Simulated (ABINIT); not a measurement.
# BN and BP: how the bands change down the column

BN and BP in one structure type (F4̄3m), both calculated in ABINIT with the PBE functional. They differ in one element alone, N and P, which stand in one column of the periodic table. Each panel has its zero at its own valence-band top.

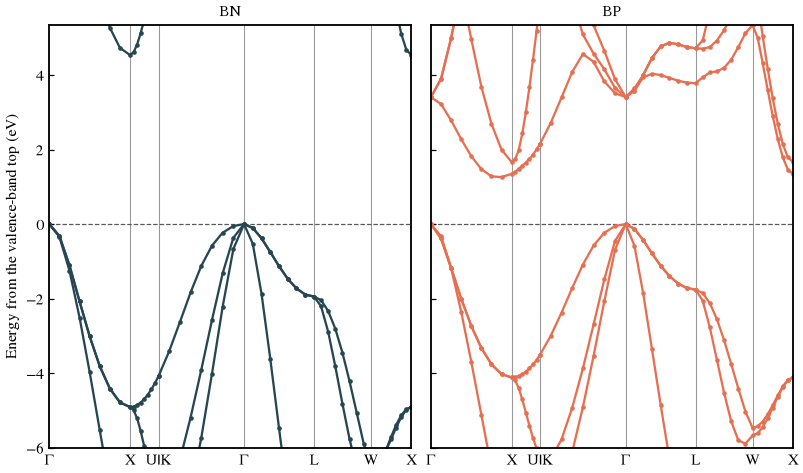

```
compound  a (Å)  gap on the path (eV)      kind  valence top                               conduction bottom
      BN   3.61                  4.54  indirect            Γ                                               X
      BP   4.54                  1.26  indirect            Γ  between X and Γ (about 12 % of the way from X)
```

From BN to BP the gap falls, from 4.54 to 1.26 eV. Both gaps are indirect on this path.

Wall times in the study that this comes from, which may hold more runs than are used here (ABINIT, PBE, 2 atoms), on shared hosts:

| run | formula | k-mesh | cutoff | hardware | wall time |
| --- | --- | --- | --- | --- | --- |
| SCF | BN | 10×10×10 | 36 Ha | 4 MPI ranks of Arm Neoverse V1 | 5 s |
| bands | BN | – | 36 Ha | 4 MPI ranks of Arm Neoverse V1 | 3.7 s |
| SCF | BP | 8×8×8 | 34 Ha | 4 MPI ranks of Intel Xeon 6975P-C (Granite Rapids) | 3.3 s |
| bands | BP | – | 34 Ha | 4 MPI ranks of Intel Xeon 6975P-C (Granite Rapids) | 3.1 s |

Each time is that of one step. Some steps read the files of earlier runs, which need not all be listed here.
